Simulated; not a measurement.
# Charge state −3 of V_Si-N_C in SiC (F-43m), part 2 of 2

How does the lattice of SiC (F-43m) respond to V_Si-N_C at charge −3, and which states lie at the filling edge? The model is a cell of 54 host atoms with 1 site emptied and N put on another atom's site.

Plane-wave PAW DFT, r2SCAN; relaxation and single points of a defect supercell at fixed charge in a uniform background.

So far: The structure; Relaxing the atoms, r2SCAN.

## Step 2: Relaxing the atoms, r2SCAN (continued)

Level of this step: plane-wave PAW DFT, r2SCAN; relaxation of all atoms of a defect supercell at fixed charge in a uniform background; PAW set soft_1.

Step by step:

```
step  energy less that of the first step (eV)  largest force component (eV/Å)
   1                                   0.0000                          2.9435
   2                                  -2.2297                          1.7927
   3                                  -2.9040                          0.2662
   4                                  -2.9127                          0.2107
   5                                  -2.9239                          0.0242
   6                                  -2.9241                          0.0154
```

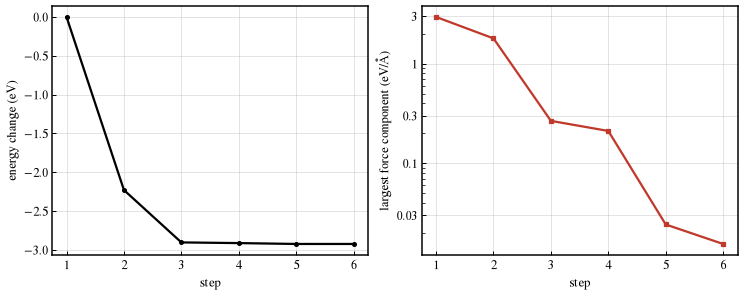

Energy and largest force along the relaxation.

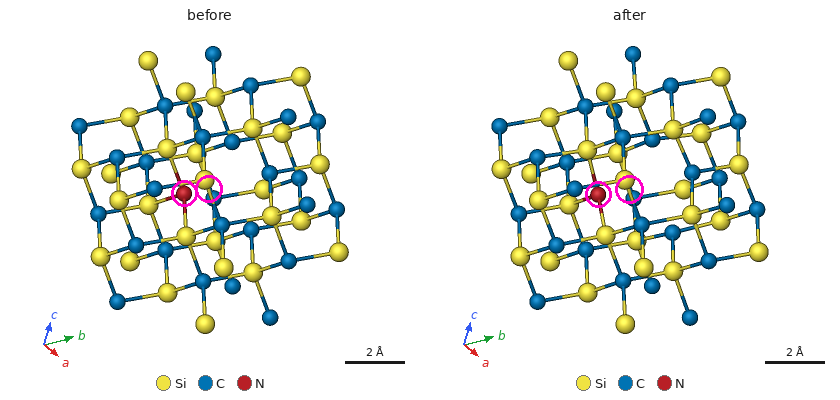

Before and after: the atoms that start within 5 Å of the centre. N30, which moves most, is ringed if it is among them. A ring with no atom in it marks the empty centre.

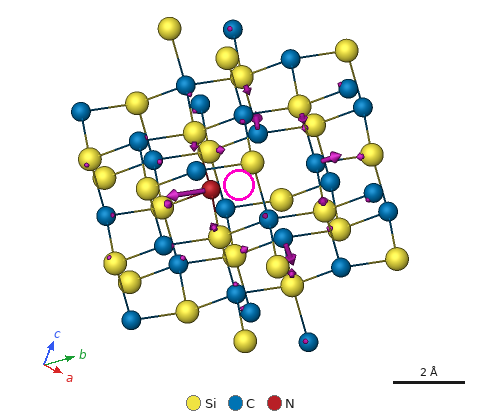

Displacements in the relaxation from the typed sites near the centre, exaggerated, the mean shift taken out; the longest in the cell stands for 0.22 Å. A ring marks the centre wherever it is empty.

The atoms that moved most (Å, from the sites as typed, ahead of the random displacement, the mean shift of all atoms taken out):

```
atom      dx      dy      dz  length
 N30  -0.129   0.128  -0.129   0.223
 C34  -0.066  -0.081   0.076   0.129
 C35   0.075   0.063   0.076   0.124
 C18   0.072  -0.078  -0.063   0.123
Si31  -0.032  -0.038   0.031   0.058
Si52   0.031  -0.036  -0.031   0.057
Si13  -0.030  -0.022   0.040   0.055
Si46   0.021  -0.020  -0.042   0.051
```

The largest force component ends at 0.0154 eV/Å, within the tolerance of 0.02 eV/Å. The energy fell by 2.92 eV, counted from the randomly displaced start.

Neighbours of the ideal centre at the end:

```
atom  distance (Å)
 N30         1.164
Si46         2.332
Si25         2.334
Si29         2.341
 C35         2.491
 C18         2.496
 C34         2.499
Si52         3.179
Si31         3.179
Si50         3.182
Si13         3.183
Si33         3.193
Si17         3.193
 C45         3.195
 C47         3.196
 C26         3.197
```

## Step 3: Levels and charges at this geometry

This run also reports how far each state near the gap is spread, and the spin density at the nuclei.

qm3_M2.point/input.yaml reads:

```yaml
crystal:
  checkpoint: "../qm3_M2.relax.run"
  host: checkpoint
total_charge: -3
basis:
  ecutwfc: 500
  xc_grid: 2
hamiltonian:
  xc: r2scan
  pseudopotentials: { kind: paw, paw: { folder: soft_1 } }
kpoints:
  mp_grid: { grid: [2, 2, 2], shift: [0.5, 0.5, 0.5] }
magnetization:
  spin_polarized: true
  initial_magnetization: 2
  spin_locking: { lock_magnetization: hard }
scf:
  occupations: { method: fixed }
  max_iter: 60
output:
  forces: true
  eigenvalues: true
  charged_corrections:
    epsilon: 7.06
    static_epsilon: 10.43
    defect_position: [0.375, 0.541667, 0.708333]
  eigenstates: { localisation: true }
  populations: true
  efg: {}
checkpoint:
  read: "../qm3_M2.relax.run"
  write: "../qm3_M2.point.run"
  compress: false
  write_wavefunctions: false
  write_every: 100000
```

Run with:

```console
> dft run input.yaml --threads 4 --pin off --max-ram 7536MiB --backend cpu --events-out ev --progress --plain --runs-dir out
```

Numbers of over 12 decimals in the logs are rounded to 6 here.

The program printed:

```text
[...]
crystal.checkpoint: the structure is that of <dir>, a `relax` run, at its step 6: its result, under r2scan at a charge of -3 e; 53 atoms read, 0 with a starting moment; crystal.structure_sha256 for this input is
[...]
Crystal: 53 atoms, lattice volume = 558.142 Å³
Basis set: ecut = 500 eV, 14163 PW (Γ), exchange–correlation on 144×144×144 points (8 copies of the dense FFT grid, shifted against one another)
Bands: 162, of which v1, the nominal top of the filled ones, is band 108 counted from 1 (107 counted from 0)
Symmetry: 1 space group operations
[...]
k-points: 4 of 8 (time reversal used)
[...]
Stability of the state it starts from, as read at its close in the collinear treatment: not read, because the mixer in use, unlike msr1, does not test its closes by its own steps (another_mixer); its run was given moments
Starting moments: Σ|m| = 2 μB on 53 of 53 sites; this step starts from the density that it was given
[...]
SCF iter   1: F=—  HF=-23523.716740 eV  |F-HF|=—  |Δ(HF+E_count)|=         —  Δρ=4.12e-7 (↑3.59e-7 ↓4.12e-7)  dr2=2.53e-9  dr2_τ=1.41e-11  dr2_m=1.61e-11  M=2.000 μB ∫|m|=2.056 μB  β_m=1.20  ethr=3.74e-12  ⟨swp⟩=3.4  Hψ=3049  notcnv=0
[...]
SCF iter   2: F=-23523.716740 eV  HF=-23523.716740 eV  |F-HF|=7.60e-10  |Δ(HF+E_count)|=  6.62e-10  Δρ=3.03e-7 (↑2.85e-7 ↓3.03e-7)  dr2=1.49e-9  dr2_τ=7.60e-12  dr2_m=2.14e-12  M=2.000 μB ∫|m|=2.056 μB  ethr=1.17e-12  ⟨swp⟩=2.0  Hψ=1708  notcnv=0
SCF 1 converged in 2 iterations: F = -23523.716740 eV  dr2 = 1.49e-9
[...]
this state was not tested for a lower state beside it, because the mixer in use, unlike msr1, does not test its closes by its own steps (another_mixer; see scf.mixing.algorithm and scf.lower_state_search)
SCF converged after 2 iterations
Magnetization: 2.0000 μB (109.0000 up, 107.0000 down)
Absolute magnetization: 2.0598 μB (∫|ρ↑−ρ↓|, with the PAW one-centre terms)
[...]
Per-site moments (μB) at R_I (Å): [(0.00516872, 0.775903), (0.00231825, 0.779014), (0.00541874, 0.776223), [... 50 left out ...]
Free energy (F): -23523.716740 eV
[...]
Internal energy: -23523.716740 eV  (E = F + TS)
E sigma→0 (E₀):  -23523.716740 eV
Fermi energy:    11.188969 (↑ 11.719170, ↓ 10.501990) eV
[...]
--- Forces (eV/Å), atoms counted from 1 ---
  atom   1  Si     0.00027302     0.00050282    -0.00093498
  atom   2  C     -0.00140655     0.00046418     0.00185897
  [... 15 atoms left out ...]
  atom  18  C      0.00226808     0.00035741    -0.00057156
  [... 6 atoms left out ...]
  atom  25  Si    -0.00251243     0.00641337    -0.00109677
  [... 3 atoms left out ...]
  atom  29  Si    -0.00430309     0.00144083     0.00333467
  atom  30  N      0.00176093    -0.00357684    -0.00091711
  atom  31  Si     0.00197766     0.00393406     0.00514062
  [... 2 atoms left out ...]
  atom  34  C      0.00176636    -0.00046535    -0.00245277
  atom  35  C      0.00236038     0.00008463    -0.00405627
  [... 10 atoms left out ...]
  atom  46  Si     0.00086053    -0.00118107    -0.00002102
  [... 3 atoms left out ...]
  atom  50  Si     0.00574206    -0.01012902    -0.00790879
  [... 1 atom left out ...]
  atom  52  Si    -0.00318757    -0.00362370    -0.00140322
  [... 1 atom left out ...]
  max |Σ_I F_I| component: 2.05e-3 eV/Å
--- PAW observables at the nuclei: V_zz in 10²¹ V/m², potentials from the cell's mean, atoms counted from 1 ---
  [... 34 lines on atoms farther from the defect left out ...]
  atom  18  C  V_zz =    +0.373560   η = 0.3355   by run symmetry: allowed
            electrostatic potential = -419.145006 V   contact ρ = 866.357947 e/Å³   contact ρ_s (e/Å³): all electrons +0.477354, valence +0.666177
  [... 12 lines on atoms farther from the defect left out ...]
  atom  25  Si V_zz =    +1.444868   η = 0.7685   by run symmetry: allowed
[...]
atom  29  Si V_zz =    +1.535493   η = 0.8572   by run symmetry: allowed
[...]
atom  30  N  V_zz =    -6.372811   η = 0.0067   by run symmetry: allowed
[...]
atom  31  Si V_zz =    -2.983944   η = 0.2688   by run symmetry: allowed
[...]
atom  34  C  V_zz =    +0.509708   η = 0.1438   by run symmetry: allowed
[...]
atom  35  C  V_zz =    -0.358585   η = 0.1778   by run symmetry: allowed
[...]
atom  46  Si V_zz =    +1.450309   η = 0.7911   by run symmetry: allowed
[...]
atom  50  Si V_zz =    -2.533425   η = 0.2591   by run symmetry: allowed
[...]
atom  52  Si V_zz =    -2.979933   η = 0.2937   by run symmetry: allowed
[...]
--- Charged-cell corrections in eV (Makov–Payne, q = -3.000 e, ε = 7.060 of the electrons, 10.430 with the ions) ---
[...]
E_corr1          = +3.219717  (monopole, q²α_M/2εL)
  F Makov-Payne    = n/a  (the rows are of the electrons' constant alone; dft place-levels tells what screens the charge)
[...]
--- Band table (eV; the first three rows and the last of 8) ---
[...]
[... further k-points left out ...]
--- Löwdin populations: 53 sites ---
  site symbol       q [e]    m [muB]
     0     Si      2.9945     0.0282
     1      C      4.9995     0.0087
  [... 15 atoms left out ...]
    17      C      4.9807     0.3237
  [... 6 atoms left out ...]
    24     Si      2.8995     0.0293
  [... 3 atoms left out ...]
    28     Si      2.8988     0.0292
    29      N      5.9254     0.0110
    30     Si      2.9865     0.0123
  [... 2 atoms left out ...]
    33      C      4.9683     0.3568
    34      C      5.0153     0.2300
  [... 10 atoms left out ...]
    45     Si      2.8993     0.0290
  [... 3 atoms left out ...]
    49     Si      2.9888     0.0036
  [... 1 atom left out ...]
    51     Si      2.9860     0.0122
  [... 1 atom left out ...]
  spilling = 0.011660 (of n_electrons = 216.000000)
```

Wall time 39 s (4 threads of Arm Neoverse V2, shared host); peak memory 2.7 GiB; 2.5 min of CPU time.

From eigenstates.tsv, first k-point; energies on the run's zero. The participation number counts the atoms that a state is spread over, of 53; bands count from 0.

```
spin  band  energy (eV)  occupation  participation  largest share on  share
down   101        8.263        1.00           34.6               C35   0.06
down   102        8.268        1.00           32.9               C35   0.07
down   103        8.676        1.00           35.2               C14   0.05
down   104        8.689        1.00           33.5               C51   0.05
down   105        9.423        1.00           10.8               N30   0.18
down   106       10.450        1.00            5.8               C35   0.37
down   107       10.877        0.00            5.0               C34   0.32
down   108       11.863        0.00           46.7               Si9   0.03
down   109       11.922        0.00           47.7              Si36   0.03
down   110       11.939        0.00           46.5              Si40   0.03
down   111       12.649        0.00           45.8              Si48   0.04
  up   103        8.582        1.00           32.5               C14   0.05
  up   104        8.644        1.00           33.5                C6   0.05
  up   105        9.129        1.00           12.4               N30   0.21
  up   106        9.841        1.00            5.0               C35   0.41
  up   107       10.025        1.00            5.0               C18   0.34
  up   108       11.719        1.00           46.8               Si9   0.03
  up   109       11.812        0.00           46.8               Si7   0.03
  up   110       11.814        0.00           47.3              Si44   0.03
  up   111       12.532        0.00           45.2              Si48   0.04
  up   112       12.574        0.00           43.8              Si19   0.04
  up   113       12.614        0.00           42.7              Si44   0.03
```

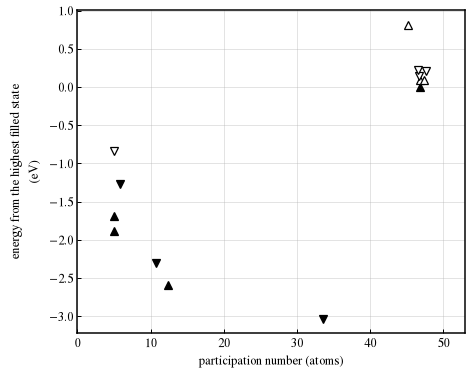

States next to the filling edge at the first k-point: energy against spread. Filled marks are occupied, open marks empty; triangles up and down are the spins.

Under r2SCAN at the first k-point of a 2×2×2 shifted mesh, the highest filled state is spin up, spread over 47 of 53 atoms, and the lowest empty one, 0.84 eV below it, is spin down, spread over 5 of 53 atoms.

Löwdin populations of the atoms near the centre, and their excess over far atoms of the same element, which can also hold differences between inequivalent host sites (the log counts sites from 0):

```
atom  distance from the centre (Å)  electrons  excess
 N30                          1.16      5.925       -
Si46                          2.33      2.899  -0.101
Si25                          2.33      2.900  -0.101
Si29                          2.34      2.899  -0.102
 C35                          2.49      5.015   0.015
 C18                          2.50      4.981  -0.020
 C34                          2.50      4.968  -0.032
Si52                          3.18      2.986  -0.014
```

The largest moments in the atoms' spheres: C34 0.19, C18 0.17, C35 0.12, C49 0.04, C32 0.03, C53 0.03 μB.

Contact couplings A = (2/3) μ0 ge μB gN μN ρs / (2S h), for each element's most abundant magnetic isotope:

```
atom  isotope  distance from the centre (Å)  contact spin density (e/Å³)  A (MHz)
 C34      13C                          2.50                        0.519     43.2
 C18      13C                          2.50                        0.477     39.8
 C35      13C                          2.49                        0.351     29.2
 C49      13C                          4.95                        0.199     16.6
  C4      13C                          4.47                        0.189     15.8
 C43      13C                          5.42                        0.168     14.0
  C2      13C                          4.96                        0.162     13.5
 C39      13C                          4.96                        0.161     13.4
 C32      13C                          4.95                        0.156     13.0
 C53      13C                          4.95                        0.152     12.7
```

From the caveats of place-levels on the r2SCAN run of this state at a 2×2×2 shifted mesh, each cut to its opening words:

- charge −3 (2 μB): it parts from the run at its places by a charge that spreads by about 1.7 Å along one vector (1.3 Å or more is wide), by its potential at epsilon 7.06, taken [...]
- charge −3 (2 μB): the far atoms show a dipole or second moment of the defect's charge, for which the correction takes or leaves out 0.557 eV: further moments aren't read, and [...]
- charge −3 (2 μB): its displacements don't fall off away from the defect: farther atoms stand 0.015 Å off the host's places
- charge −3 (2 μB): its moments are held at its close (magnetization.spin_locking), by a field of 0.421 eV a Bohr magneton, and its energy and levels are of the state that this [...]
- charge −3 (2 μB): flagged: stability check not made

## Step 4: What came out

- charge: −3
- total moment: 2.00 μB, locked in the input
- energy over the lowest state of this charge, uncorrected: 0.66 eV
- energy gained in the first finished relaxation of this state as set up: 2.92 eV, from the randomly displaced start
- largest displacement from the ideal sites: 0.22 Å
- atoms nearest to the centre: N 1.16, Si 2.33, Si 2.33, Si 2.34, C 2.49, C 2.50, C 2.50 Å
- highest filled state at the first k-point: spin up, spread over 47 of 53 atoms
- lowest empty state at the first k-point: 0.84 eV below it, spin down, spread over 5 of 53 atoms

In words: At charge −3 the cell relaxes by 2.92 eV from its start (a figure that depends in part on that start) in its first finished relaxation; after the last one (r2SCAN) atoms stand up to 0.22 Å from the ideal sites; at the first k-point the highest filled state is spread over 47 of 53 atoms and the lowest empty one lies 0.84 eV below it. place-levels (r2SCAN) holds charge −3 at 0 μB (lowest) and 2 μB (0.52 eV over the lowest), and puts (−2/−3) at 1.71 eV (with band filling) (no change of the lowest state) above the valence top, with a gap of 1.71 eV. Another run of this charge, with another spin or start, lies 0.66 eV lower under r2SCAN at a 2×2×2 shifted mesh, so this is not the ground state. The energy fell by 2.924 eV from the randomly displaced start; against the sites as typed, N30 ends farthest off, by 0.22 Å, once the mean shift is taken out. Under r2SCAN the spin or a carrier reads as spread out; as far as it is, those hyperfine couplings shrink as the cell grows and aren't those of a centre alone. Limits: r2SCAN makes the gap too small and tends to spread out bound carriers.

[Logs are printed without paths, hosts, clocks, repeated set-up lines and the standing remarks that a program may print on its own settings, such as how far it seeks lower states.]

[Hosts, paths, dates, database ids (printed as entryN), source tags and the programs' standing remarks are cut or masked in the printed files.]

[A defect's name tells the site on which it was built; relaxed atoms can leave that site.]

[For some hosts the program warned that the k-mesh of the response run may be too coarse for force constants and the static dielectric constant; such warnings are not shown here.]
